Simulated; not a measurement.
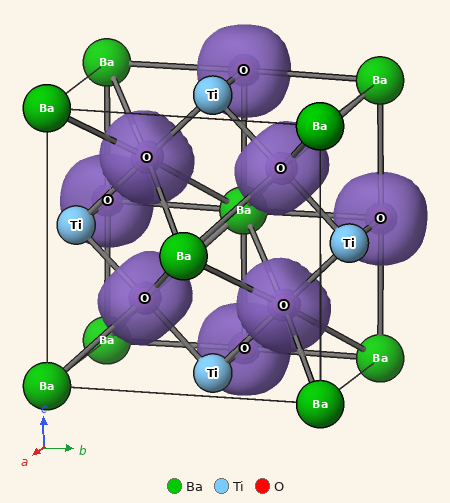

BaTiO₃. Isosurface of the electron localisation function at 0.65 (purple), seen slightly off an axis. Core shells and regions of very low density are left out. Sticks mark near contacts.

Space group Pm; computed without spin polarisation; Hubbard U of 4 eV on Ti d only.

All numbers below come from DFT r2SCAN+U, scalar-relativistic, plane waves, PAW.

Core electrons are frozen (PAW), and the valence fields are smoothed inside the atomic spheres.

**What do the ELF domains correspond to?**

The surface consists of six regions wrapped around O (the valence shell of each), counted in one cell of 10 atoms. Any copies at cell faces, edges or corners count once. Along the contacts the grid gives the following. Ti–O (1.91 Å): the ELF peaks at about 0.80 in the valence shell of O, 0.6 Å from its nucleus, and is about 0.25 at the midpoint: no localised pair shows between them. Ba–O (2.79 Å): the ELF is about 0.10 at the midpoint: a largely ionic contact.

The r2SCAN+U single point behind this (10 atoms in its input) took 14 s on 2 threads of AMD EPYC 9R45 (Zen 5), with a peak memory of 0.94 GiB. The command was `dft run input.yaml --threads 2 --pin off --max-ram 5120MiB --backend cpu --events-out ev --progress --plain --runs-dir out`. The host was shared, and the program was a development build.
